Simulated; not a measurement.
# Run report: TiIn12Ga3N16, geometry relaxation (part 1 of 2)

System: TiIn12Ga3N16 (defect cell, 32 atoms in the cell).
Method: DFT PBE, scalar-relativistic, plane waves, PAW, spin-polarised.

The structure derives from a Materials Project entry.

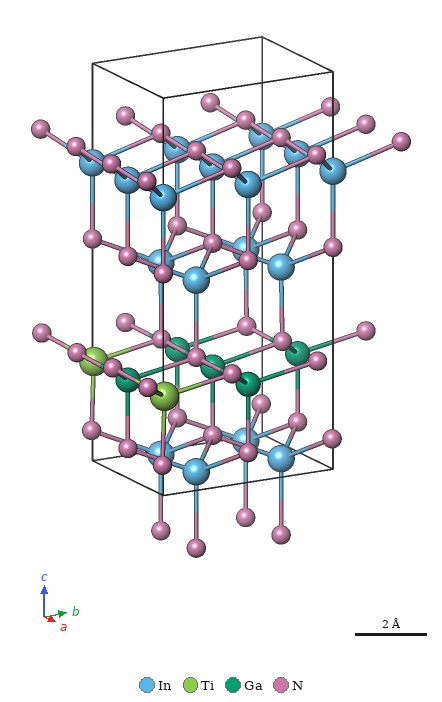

The structure as given in the input (ball-and-stick view of the cell of the calculation, seen slightly off an axis; bonded neighbours outside the cell are drawn too).

### The input
```yaml
crystal:
  lattice:
    - [6.98576, 0.0, 0.0]
    - [-3.49288, 6.049846, 0.0]
    - [0.0, 0.0, 11.354861]
  atoms:
    - { symbol: In, position: [0.0, 0.0, 0.749555] }
    - { symbol: In, position: [0.0, 0.5, 0.749555] }
    - { symbol: In, position: [0.5, 0.0, 0.749555] }
    - { symbol: In, position: [0.5, 0.5, 0.749555] }
    - { symbol: In, position: [0.166667, 0.333333, 0.00844] }
    - { symbol: In, position: [0.166667, 0.833333, 0.00844] }
    - { symbol: In, position: [0.666667, 0.333333, 0.00844] }
    - { symbol: In, position: [0.666667, 0.833333, 0.00844] }
    - { symbol: In, position: [0.166667, 0.333333, 0.490524] }
    - { symbol: In, position: [0.166667, 0.833333, 0.490524] }
    - { symbol: In, position: [0.666667, 0.333333, 0.490524] }
    - { symbol: In, position: [0.666667, 0.833333, 0.490524] }
    - { symbol: Ti, position: [0.0006844873, 0.0073440212, 0.2492431749], spin: 0.5 }
    - { symbol: Ga, position: [0.0, 0.5, 0.246741] }
    - { symbol: Ga, position: [0.5, 0.0, 0.246741] }
    - { symbol: Ga, position: [0.5, 0.5, 0.246741] }
    - { symbol: "N", position: [-0.0057109596, -0.0028270708, 0.0759190764], spin: 0.5 }
    - { symbol: "N", position: [0.0, 0.5, 0.074718] }
    - { symbol: "N", position: [0.5, 0.0, 0.074718] }
    - { symbol: "N", position: [0.5, 0.5, 0.074718] }
    - { symbol: "N", position: [0.0, 0.0, 0.5581] }
    - { symbol: "N", position: [0.0, 0.5, 0.5581] }
    - { symbol: "N", position: [0.5, 0.0, 0.5581] }
    - { symbol: "N", position: [0.5, 0.5, 0.5581] }
    - { symbol: "N", position: [0.1666740224, 0.335809939, 0.2985111571], spin: 0.5 }
    - { symbol: "N", position: [0.1648361063, 0.8399809552, 0.2969649086], spin: 0.5 }
    - { symbol: "N", position: [0.666667, 0.333333, 0.296412] }
    - { symbol: "N", position: [0.6692307167, 0.8394968835, 0.303034284], spin: 0.5 }
    - { symbol: "N", position: [0.166667, 0.333333, 0.816308] }
    - { symbol: "N", position: [0.166667, 0.833333, 0.816308] }
    - { symbol: "N", position: [0.666667, 0.333333, 0.816308] }
    - { symbol: "N", position: [0.666667, 0.833333, 0.816308] }
magnetization:
  spin_polarized: true
basis:
  ecutwfc: 420
  fft_grid_basis: typed
kpoints:
  mp_grid: { grid: [3, 3, 1] }
hamiltonian:
  xc: pbe
  pseudopotentials: { kind: paw }
scf:
  occupations: { method: gaussian, width: 0.05 }
output:
  forces: true
  stress: false
  eigenvalues: false
  bader: false
  write_density: false
  volumetric_format: npy
  populations: true
relax:
  adjacent_minimum: "off"
  max_steps: 30
  f_tol: 0.05
```

Launch command:
```bash
dft run input.yaml --threads 4 --pin off --max-ram 10240MiB --backend cpu --events-out ev --progress --plain --runs-dir out
```

### Log
```
settings of this run that can trade accuracy for cost: output.eigenvalues: false. Do not mix this run's numbers with those of runs without the same settings; the input reference describes each key
Engine: dft, aarch64-unknown-linux-gnu
Pseudopotentials: kind: paw
Pseudopotential: In, paw, valence charge 13, recommended cutoff 420 eV (normal), In.paw
Pseudopotential: Ti, paw, valence charge 12, recommended cutoff 420 eV (normal), Ti.paw
Pseudopotential: Ga, paw, valence charge 13, recommended cutoff 420 eV (normal), Ga.paw
Pseudopotential: N, paw, valence charge 5, recommended cutoff 420 eV (normal), N.paw
Functional definition: PBE
  parameter kappa = 0.804
  parameter beta = 0.06672455060314922
  exchange = pbe_x(kappa = kappa, mu = beta*pi^2/3)
  correlation = pbe_c(beta = beta)
Crystal: 32 atoms, lattice volume = 479.888 Å³
Basis set: ecut = 420 eV, 9415 PW (Γ), exchange–correlation on 96×96×160 points (8 copies of the dense FFT grid, shifted against one another)
Bands: 177, of which v1, the nominal top of the filled ones, is band 144 counted from 1 (143 counted from 0)
Symmetry: 1 space group operations
Space group: P1 (ITA 1), of the structure as read, at distance tolerance 7.8e-5 Å
Magnetic group: BNS 1.1 (UNI 1), of the structure as read, at distance tolerance 7.8e-5 Å
k-points: 5 of 9 (time reversal used)
Non-local potential: In, projectors of the file, l = 0: 2, l = 1: 2, l = 2: 2, l = 3: 2
Non-local potential: Ti, projectors of the file, l = 0: 3, l = 1: 2, l = 2: 3, l = 3: 1
Non-local potential: Ga, projectors of the file, l = 0: 2, l = 1: 2, l = 2: 3, l = 3: 1
Non-local potential: N, projectors of the file, l = 0: 2, l = 1: 2, l = 2: 1
PAW form: soft (Blöchl's): semilocal exchange-correlation on the pseudo side does not see the compensation charge
PAW one-centre angular grid: In, 590 points (default); XC on 64 Gauss nodes
PAW one-centre angular grid: Ti, 590 points (default); XC on 64 Gauss nodes
PAW one-centre angular grid: Ga, 590 points (default); XC on 64 Gauss nodes
PAW one-centre angular grid: N, 110 points (default); XC on 64 Gauss nodes
Initial density: superposition of atomic densities (chi_scale 0.1, normalization cell, long waves kept (reshape's long-wave potential 0.20 eV rms))
Starting moments: Σ|m| = 2.5 μB on 5 of 32 sites
Initial wavefunctions: pseudopotential atomic-orbital guess
Functional: x = pbe(κ = 0.804, μ = 0.2195149727645171), c = pbe(β = 0.06672455060314922)
SCF iter   1: F=—  HF=-87165.575742 eV  |F-HF|=—  |Δ(HF+E_count)|=         —  Δρ=3.93e-2 (↑3.93e-2 ↓3.87e-2)  dr2=3.83e1  dr2_m=4.05e-1  M=0.549 μB ∫|m|=0.874 μB  β_m=0.30  ethr=3.10e-3  ⟨swp⟩=6.0  Hψ=7417  notcnv=0  defer=1
Mixer restart at iter 1: flushing history
preconditioner: auto → Resta (q_TF=auto, 2.504 Å⁻¹)  ε∞=4.7  [insulator: Δε(μ)=0.122 eV  Ē_g=14.670 eV  σ=0.050 eV  W_gap=0.81  n_scr=134 (ndim 8)  ℏωp=28.3 eV  f_vac=0.000  D(μ)=5.07/eV (n_scr^D=22)  ε∞_Penn≈4.7]
spin=Collinear: Resta preconditioning applied to the charge; magnetization (m = ρ↑ − ρ↓) channel mixes plain (no charge-response kernel on spin).
SCF iter   2: F=—  HF=-87162.342065 eV  |F-HF|=—  |Δ(HF+E_count)|=    3.23e0  Δρ=2.27e-2 (↑2.05e-2 ↓2.27e-2)  dr2=9.15e0  dr2_m=2.26e-1  M=0.545 μB ∫|m|=0.707 μB  β_m=0.43  ethr=3.10e-3  ⟨swp⟩=2.0  Hψ=2465  notcnv=0  defer=276
SCF iter   3: F=—  HF=-87166.243664 eV  |F-HF|=—  |Δ(HF+E_count)|=    3.90e0  Δρ=1.23e-2 (↑1.00e-2 ↓1.23e-2)  dr2=1.99e0  dr2_m=5.84e-2  M=0.500 μB ∫|m|=0.563 μB  β_m=0.71  ethr=3.10e-3  ⟨swp⟩=2.0  Hψ=2256  notcnv=0  defer=276
SCF iter   4: F=—  HF=-87167.576978 eV  |F-HF|=—  |Δ(HF+E_count)|=    1.33e0  Δρ=3.38e-3 (↑3.38e-3 ↓2.72e-3)  dr2=1.43e-1  dr2_m=1.85e-3  M=0.313 μB ∫|m|=0.350 μB  β_m=0.77  ethr=6.94e-4  ⟨swp⟩=3.1  Hψ=3526  notcnv=0  defer=253
SCF iter   5: F=—  HF=-87167.668770 eV  |F-HF|=—  |Δ(HF+E_count)|=         —  Δρ=1.25e-3 (↑1.25e-3 ↓1.23e-3)  dr2=2.86e-2  dr2_m=1.34e-3  M=0.215 μB ∫|m|=0.239 μB  β_m=0.77  ethr=4.97e-5  ⟨swp⟩=2.0  Hψ=3156  notcnv=0  defer=253
SCF iter   6: F=—  HF=-87167.680196 eV  |F-HF|=—  |Δ(HF+E_count)|=   1.14e-2  Δρ=7.09e-4 (↑6.53e-4 ↓7.09e-4)  dr2=8.98e-3  dr2_m=3.34e-4  M=0.158 μB ∫|m|=0.176 μB  β_m=0.75  ethr=9.97e-6  ⟨swp⟩=2.0  Hψ=3174  notcnv=0  defer=253
SCF iter   7: F=—  HF=-87167.681452 eV  |F-HF|=—  |Δ(HF+E_count)|=   1.26e-3  Δρ=4.39e-4 (↑3.94e-4 ↓4.39e-4)  dr2=2.96e-3  dr2_m=1.95e-4  M=0.130 μB ∫|m|=0.144 μB  β_m=0.79  ethr=3.13e-6  ⟨swp⟩=2.0  Hψ=3100  notcnv=0  defer=253
SCF iter   8: F=—  HF=-87167.682681 eV  |F-HF|=—  |Δ(HF+E_count)|=   1.23e-3  Δρ=2.08e-4 (↑2.08e-4 ↓2.03e-4)  dr2=5.26e-4  dr2_m=9.98e-5  M=0.091 μB ∫|m|=0.101 μB  β_m=0.84  ethr=1.03e-6  ⟨swp⟩=2.0  Hψ=2246  notcnv=0  defer=253
SCF iter   9: F=—  HF=-87167.683021 eV  |F-HF|=—  |Δ(HF+E_count)|=   3.40e-4  Δρ=1.18e-4 (↑1.18e-4 ↓1.11e-4)  dr2=1.19e-4  dr2_m=3.54e-5  M=0.058 μB ∫|m|=0.064 μB  β_m=0.78  ethr=1.83e-7  ⟨swp⟩=2.0  Hψ=3183  notcnv=0  defer=253
SCF iter  10: F=—  HF=-87167.683053 eV  |F-HF|=—  |Δ(HF+E_count)|=   3.21e-5  Δρ=6.26e-5 (↑6.26e-5 ↓5.73e-5)  dr2=8.18e-6  dr2_m=1.43e-5  M=0.039 μB ∫|m|=0.043 μB  β_m=0.89  ethr=4.15e-8  ⟨swp⟩=2.0  Hψ=3151  notcnv=0  defer=253
SCF iter  11: F=—  HF=-87167.683070 eV  |F-HF|=—  |Δ(HF+E_count)|=   1.69e-5  Δρ=3.78e-5 (↑3.78e-5 ↓3.29e-5)  dr2=6.72e-6  dr2_m=4.28e-6  M=0.021 μB ∫|m|=0.024 μB  β_m=0.95  ethr=2.85e-9  ⟨swp⟩=2.0  Hψ=3208  notcnv=0  defer=253
SCF iter  12: F=—  HF=-87167.683077 eV  |F-HF|=—  |Δ(HF+E_count)|=   6.44e-6  Δρ=2.09e-5 (↑2.09e-5 ↓1.95e-5)  dr2=5.36e-6  dr2_m=6.03e-7  M=0.008 μB ∫|m|=0.009 μB  β_m=0.82  ethr=2.34e-9  ⟨swp⟩=2.0  Hψ=3208  notcnv=0  defer=253
SCF iter  13: F=-87167.683076 eV  HF=-87167.683076 eV  |F-HF|=2.75e-7  |Δ(HF+E_count)|=   5.25e-7  Δρ=6.15e-6 (↑5.86e-6 ↓6.15e-6)  dr2=6.94e-7  dr2_m=2.64e-8  M=0.002 μB ∫|m|=0.002 μB  ethr=1.87e-9  ⟨swp⟩=1.0  Hψ=4998  notcnv=0
WARN: the starting moments were not kept: the SCF closed with an absolute magnetisation of 2.2e-3 μB, where they sum to 2.5 μB in size (5 sites). That is at most 0.1 of that sum. Measured as dr2_m measures the in/out step, that magnetisation stands 1.9e-7 eV from none, at or under the dr2_threshold of 6.3e-5 eV: it is no larger than a step whose dr2_m would equal this threshold. The system may hold no moment; this SCF shows only that its start led to no more than that. To try another start: raise the starting moments (crystal.atoms[].spin, magnetization.per_species, magnetization.initial_magnetization, or on a non-collinear deck that types none of these the spinor_matrix: blocks that start its atoms; where the total moment is fixed, keep their sum and leave initial_magnetization as it is; typed ones take the place of any that the run laid by itself, positive ones on a crystal's lanthanoids without a Hubbard term where scf.initial_density.shell_occupations: [] is typed) or, if the notice of its spin-set hold's release reads "site moments contracting" or "site moments show no strong build", lengthen the hold (scf.mixing.spin_hold: { on: { confirm: 4 } }). Each may lead to a state that holds a moment. A second SCF, from the converged charge density, with the starting moments and any scf.initial_density.shell_occupations laid on it anew, would have followed, and was not run: the deck does not ask for one (magnetization.retry_lost_moments is false, the default). To let it run, set magnetization.retry_lost_moments: true and run the deck again, where that key's refused combinations let it; where memory then withholds it, that run's warning says so.
SCF 1 converged in 13 iterations: F = -87167.683076 eV  dr2 = 6.94e-7
  greatest PAW one-centre occupation: 0.999 electrons in one spin orbital (limit 2), on the Ti atom at site 12 (counted from 0), in its partial waves of l = 0
relax step   1: F+E_penalty+E_count = -87167.68307576 eV  Δ(F+E_penalty+E_count) = +0.000e0 eV  max|allowed force component| = 1.799e0 eV/Å  Δτ_max = 0.0000 Å  (13 SCF iters, dr2 threshold 6.25e-5 eV, accepted)
Initial density: handed on by an earlier stage of this run
Starting moments: Σ|m| = 2.5 μB on 5 of 32 sites; this step starts from the density that it was given
Initial wavefunctions: those handed on with the density
iter 1 solved again at ethr=1.48e-5 eV; its pass at ethr=3.10e-3 eV (dr2=4.24e-2 eV) is discarded
SCF iter   1: F=—  HF=-87167.942825 eV  |F-HF|=—  |Δ(HF+E_count)|=         —  Δρ=2.52e-3 (↑2.46e-3 ↓2.52e-3)  dr2=4.39e-2  dr2_m=8.04e-3  M=-0.022 μB ∫|m|=0.059 μB  β_m=0.65  ethr=1.48e-5  ⟨swp⟩=2.1  Hψ=5529  notcnv=0  defer=252
preconditioner: auto → Resta (q_TF=auto, 2.504 Å⁻¹)  ε∞=4.8  [insulator: Δε(μ)=0.565 eV  Ē_g=14.438 eV  σ=0.050 eV  W_gap=0.56  n_scr=134 (ndim 8)  ℏωp=28.3 eV  f_vac=0.009  D(μ)=14.70/eV (n_scr^D=110)  ε∞_Penn≈4.8]
spin=Collinear: Resta preconditioning applied to the charge; magnetization (m = ρ↑ − ρ↓) channel mixes plain (no charge-response kernel on spin).
SCF iter   2: F=—  HF=-87167.948300 eV  |F-HF|=—  |Δ(HF+E_count)|=   5.48e-3  Δρ=1.01e-3 (↑9.91e-4 ↓1.01e-3)  dr2=9.95e-3  dr2_m=1.60e-3  M=-0.018 μB ∫|m|=0.034 μB  β_m=0.63  ethr=1.48e-5  ⟨swp⟩=2.0  Hψ=3288  notcnv=0  defer=252
SCF iter   3: F=—  HF=-87167.955823 eV  |F-HF|=—  |Δ(HF+E_count)|=   7.52e-3  Δρ=3.55e-4 (↑3.55e-4 ↓3.44e-4)  dr2=3.50e-3  dr2_m=1.37e-4  M=-0.013 μB ∫|m|=0.018 μB  β_m=0.81  ethr=3.47e-6  ⟨swp⟩=2.0  Hψ=3268  notcnv=0  defer=252
SCF iter   4: F=—  HF=-87167.957708 eV  |F-HF|=—  |Δ(HF+E_count)|=   1.89e-3  Δρ=2.46e-4 (↑2.44e-4 ↓2.46e-4)  dr2=1.68e-3  dr2_m=1.42e-6  M=-0.008 μB ∫|m|=0.008 μB  β_m=0.76  ethr=1.22e-6  ⟨swp⟩=2.0  Hψ=3266  notcnv=0  defer=252
SCF iter   5: F=—  HF=-87167.957323 eV  |F-HF|=—  |Δ(HF+E_count)|=   3.85e-4  Δρ=9.56e-5 (↑9.56e-5 ↓9.40e-5)  dr2=1.89e-4  dr2_m=1.37e-6  M=-0.005 μB ∫|m|=0.006 μB  β_m=0.76  ethr=5.84e-7  ⟨swp⟩=2.0  Hψ=2902  notcnv=0  defer=252
SCF iter   6: F=—  HF=-87167.957319 eV  |F-HF|=—  |Δ(HF+E_count)|=   3.78e-6  Δρ=4.00e-5 (↑4.00e-5 ↓3.82e-5)  dr2=3.45e-5  dr2_m=1.78e-7  M=-0.003 μB ∫|m|=0.004 μB  β_m=0.73  ethr=6.58e-8  ⟨swp⟩=2.0  Hψ=2665  notcnv=0  defer=252
SCF iter   7: F=—  HF=-87167.957350 eV  |F-HF|=—  |Δ(HF+E_count)|=   3.09e-5  Δρ=2.05e-5 (↑1.67e-5 ↓2.05e-5)  dr2=9.80e-6  dr2_m=8.91e-8  M=-0.003 μB ∫|m|=0.003 μB  β_m=0.87  ethr=1.20e-8  ⟨swp⟩=2.0  Hψ=3208  notcnv=0  defer=252
SCF iter   8: F=-87167.957361 eV  HF=-87167.957369 eV  |F-HF|=7.80e-6  |Δ(HF+E_count)|=   1.90e-5  Δρ=1.53e-5 (↑1.39e-5 ↓1.53e-5)  dr2=8.67e-6  dr2_m=3.94e-8  M=-0.002 μB ∫|m|=0.002 μB  ethr=3.42e-9  ⟨swp⟩=1.0  Hψ=5018  notcnv=0
the starting moments were not kept: the SCF closed with an absolute magnetisation of 2.1e-3 μB, where they sum to 2.5 μB in size (5 sites). That is at most 0.1 of that sum. Measured as dr2_m measures the in/out step, that magnetisation stands 1.3e-7 eV from none, at or under the dr2_threshold of 1.0e-4 eV: it is no larger than a step whose dr2_m would equal this threshold.
SCF 2 converged in 8 iterations: F = -87167.957361 eV  dr2 = 8.67e-6
relax step   2: F+E_penalty+E_count = -87167.95736129 eV  Δ(F+E_penalty+E_count) = -2.743e-1 eV  max|allowed force component| = 6.092e-1 eV/Å  Δτ_max = 0.0918 Å  (8 SCF iters, dr2 threshold 1.00e-4 eV, accepted)
SCF iter   1: F=—  HF=-87167.979916 eV  |F-HF|=—  |Δ(HF+E_count)|=         —  Δρ=1.04e-3 (↑9.72e-4 ↓1.04e-3)  dr2=9.51e-3  dr2_m=6.13e-4  M=-0.009 μB ∫|m|=0.019 μB  β_m=0.65  ethr=2.48e-5  ⟨swp⟩=3.2  Hψ=3770  notcnv=0  defer=260
preconditioner: auto → Resta (q_TF=auto, 2.504 Å⁻¹)  ε∞=4.8  [insulator: Δε(μ)=0.639 eV  Ē_g=14.452 eV  σ=0.050 eV  W_gap=0.57  n_scr=134 (ndim 8)  ℏωp=28.3 eV  f_vac=0.009  D(μ)=14.71/eV (n_scr^D=110)  ε∞_Penn≈4.8]
spin=Collinear: Resta preconditioning applied to the charge; magnetization (m = ρ↑ − ρ↓) channel mixes plain (no charge-response kernel on spin).
SCF iter   2: F=—  HF=-87167.980749 eV  |F-HF|=—  |Δ(HF+E_count)|=   8.33e-4  Δρ=3.95e-4 (↑3.77e-4 ↓3.95e-4)  dr2=1.85e-3  dr2_m=1.22e-4  M=-0.007 μB ∫|m|=0.012 μB  β_m=0.58  ethr=3.31e-6  ⟨swp⟩=2.0  Hψ=3447  notcnv=0  defer=260
SCF iter   3: F=—  HF=-87167.982597 eV  |F-HF|=—  |Δ(HF+E_count)|=   1.85e-3  Δρ=1.99e-4 (↑1.96e-4 ↓1.99e-4)  dr2=9.35e-4  dr2_m=2.65e-5  M=-0.006 μB ∫|m|=0.008 μB  β_m=0.79  ethr=6.46e-7  ⟨swp⟩=2.0  Hψ=3208  notcnv=0  defer=260
SCF iter   4: F=—  HF=-87167.983627 eV  |F-HF|=—  |Δ(HF+E_count)|=   1.03e-3  Δρ=1.11e-4 (↑1.11e-4 ↓1.09e-4)  dr2=4.94e-4  dr2_m=2.25e-6  M=-0.004 μB ∫|m|=0.005 μB  β_m=0.89  ethr=3.26e-7  ⟨swp⟩=2.0  Hψ=3208  notcnv=0  defer=260
SCF iter   5: F=—  HF=-87167.983714 eV  |F-HF|=—  |Δ(HF+E_count)|=   8.75e-5  Δρ=5.79e-5 (↑5.73e-5 ↓5.79e-5)  dr2=8.29e-5  dr2_m=5.57e-8  M=-0.002 μB ∫|m|=0.002 μB  β_m=0.86  ethr=1.72e-7  ⟨swp⟩=2.0  Hψ=3208  notcnv=0  defer=260
SCF iter   6: F=—  HF=-87167.983698 eV  |F-HF|=—  |Δ(HF+E_count)|=   1.59e-5  Δρ=3.80e-5 (↑3.80e-5 ↓3.71e-5)  dr2=3.36e-5  dr2_m=1.90e-8  M=-0.001 μB ∫|m|=0.001 μB  β_m=0.71  ethr=2.89e-8  ⟨swp⟩=2.0  Hψ=3191  notcnv=0  defer=260
SCF iter   7: F=—  HF=-87167.983705 eV  |F-HF|=—  |Δ(HF+E_count)|=   6.46e-6  Δρ=1.23e-5 (↑1.20e-5 ↓1.23e-5)  dr2=4.26e-6  dr2_m=1.21e-8  M=-0.001 μB ∫|m|=0.001 μB  β_m=0.86  ethr=1.17e-8  ⟨swp⟩=2.0  Hψ=2210  notcnv=0  defer=260
SCF iter   8: F=-87167.983706 eV  HF=-87167.983713 eV  |F-HF|=6.40e-6  |Δ(HF+E_count)|=   8.18e-6  Δρ=1.38e-5 (↑1.31e-5 ↓1.38e-5)  dr2=6.93e-6  dr2_m=6.56e-9  M=-0.001 μB ∫|m|=0.001 μB  ethr=1.48e-9  ⟨swp⟩=1.0  Hψ=5018  notcnv=0
the starting moments were not kept: the SCF closed with an absolute magnetisation of 8.3e-4 μB, where they sum to 2.5 μB in size (5 sites). That is at most 0.1 of that sum. Measured as dr2_m measures the in/out step, that magnetisation stands 2.0e-8 eV from none, at or under the dr2_threshold of 2.3e-5 eV: it is no larger than a step whose dr2_m would equal this threshold.
SCF 3 converged in 8 iterations: F = -87167.983706 eV  dr2 = 6.93e-6
relax step   3: F+E_penalty+E_count = -87167.98370644 eV  Δ(F+E_penalty+E_count) = -2.635e-2 eV  max|allowed force component| = 7.313e-2 eV/Å  Δτ_max = 0.0243 Å  (8 SCF iters, dr2 threshold 2.32e-5 eV, accepted)
SCF iter   1: F=—  HF=-87167.986246 eV  |F-HF|=—  |Δ(HF+E_count)|=         —  Δρ=3.70e-4 (↑3.64e-4 ↓3.70e-4)  dr2=1.18e-3  dr2_m=4.80e-5  M=0.001 μB ∫|m|=0.004 μB  β_m=0.65  ethr=3.86e-6  ⟨swp⟩=2.0  Hψ=3590  notcnv=0  defer=260
preconditioner: auto → Resta (q_TF=auto, 2.504 Å⁻¹)  ε∞=4.8  [insulator: Δε(μ)=0.608 eV  Ē_g=14.446 eV  σ=0.050 eV  W_gap=0.58  n_scr=134 (ndim 8)  ℏωp=28.3 eV  f_vac=0.009  D(μ)=14.72/eV (n_scr^D=110)  ε∞_Penn≈4.8]
spin=Collinear: Resta preconditioning applied to the charge; magnetization (m = ρ↑ − ρ↓) channel mixes plain (no charge-response kernel on spin).
SCF iter   2: F=—  HF=-87167.986059 eV  |F-HF|=—  |Δ(HF+E_count)|=   1.87e-4  Δρ=1.25e-4 (↑1.24e-4 ↓1.25e-4)  dr2=1.46e-4  dr2_m=9.88e-6  M=0.000 μB ∫|m|=0.002 μB  β_m=0.59  ethr=4.12e-7  ⟨swp⟩=2.0  Hψ=2946  notcnv=0  defer=260
SCF iter   3: F=—  HF=-87167.986090 eV  |F-HF|=—  |Δ(HF+E_count)|=   3.15e-5  Δρ=4.48e-5 (↑4.48e-5 ↓4.34e-5)  dr2=3.16e-5  dr2_m=1.22e-6  M=0.000 μB ∫|m|=0.001 μB  β_m=0.65  ethr=5.10e-8  ⟨swp⟩=2.0  Hψ=3048  notcnv=0  defer=260
SCF iter   4: F=—  HF=-87167.986097 eV  |F-HF|=—  |Δ(HF+E_count)|=   6.93e-6  Δρ=2.07e-5 (↑2.07e-5 ↓2.00e-5)  dr2=1.07e-5  dr2_m=1.48e-7  M=0.000 μB ∫|m|=0.000 μB  β_m=0.69  ethr=1.10e-8  ⟨swp⟩=2.1  Hψ=3094  notcnv=0  defer=260
SCF iter   5: F=—  HF=-87167.986097 eV  |F-HF|=—  |Δ(HF+E_count)|=   4.00e-8  Δρ=5.54e-6 (↑5.54e-6 ↓5.36e-6)  dr2=8.14e-7  dr2_m=4.91e-9  M=0.000 μB ∫|m|=0.000 μB  β_m=0.76  ethr=3.72e-9  ⟨swp⟩=2.0  Hψ=2258  notcnv=0  defer=260
SCF iter   6: F=—  HF=-87167.986097 eV  |F-HF|=—  |Δ(HF+E_count)|=   2.88e-8  Δρ=3.47e-6 (↑3.47e-6 ↓3.45e-6)  dr2=2.63e-7  dr2_m=3.23e-10  M=0.000 μB ∫|m|=0.000 μB  β_m=0.67  ethr=2.84e-10  ⟨swp⟩=2.0  Hψ=3198  notcnv=0  defer=260
SCF iter   7: F=—  HF=-87167.986097 eV  |F-HF|=—  |Δ(HF+E_count)|=   1.40e-8  Δρ=1.18e-6 (↑1.13e-6 ↓1.18e-6)  dr2=2.62e-8  dr2_m=2.59e-10  M=0.000 μB ∫|m|=0.000 μB  β_m=0.82  ethr=9.17e-11  ⟨swp⟩=2.0  Hψ=3070  notcnv=0  defer=260
SCF iter   8: F=-87167.986097 eV  HF=-87167.986097 eV  |F-HF|=8.07e-8  |Δ(HF+E_count)|=   5.76e-8  Δρ=1.49e-6 (↑1.45e-6 ↓1.49e-6)  dr2=8.99e-8  dr2_m=3.49e-11  M=0.000 μB ∫|m|=0.000 μB  ethr=9.14e-12  ⟨swp⟩=1.0  Hψ=5018  notcnv=0
the starting moments were not kept: the SCF closed with an absolute magnetisation of 5.8e-5 μB, where they sum to 2.5 μB in size (5 sites). That is at most 0.1 of that sum. Measured as dr2_m measures the in/out step, that magnetisation stands 1.0e-10 eV from none, at or under the dr2_threshold of 1.0e-7 eV: it is no larger than a step whose dr2_m would equal this threshold.
SCF 4 converged in 8 iterations: F = -87167.986097 eV  dr2 = 8.99e-8
relax step   4: F+E_penalty+E_count = -87167.98609701 eV  Δ(F+E_penalty+E_count) = -2.391e-3 eV  max|allowed force component| = 4.110e-3 eV/Å  Δτ_max = 0.0086 Å  (8 SCF iters, accepted)
```

The run behind this (32 atoms in its input) took 2.5 min on 4 threads of Arm Neoverse V2, with a peak memory of 2.1 GiB. The host was shared, so the time is rough. The program was a development build.
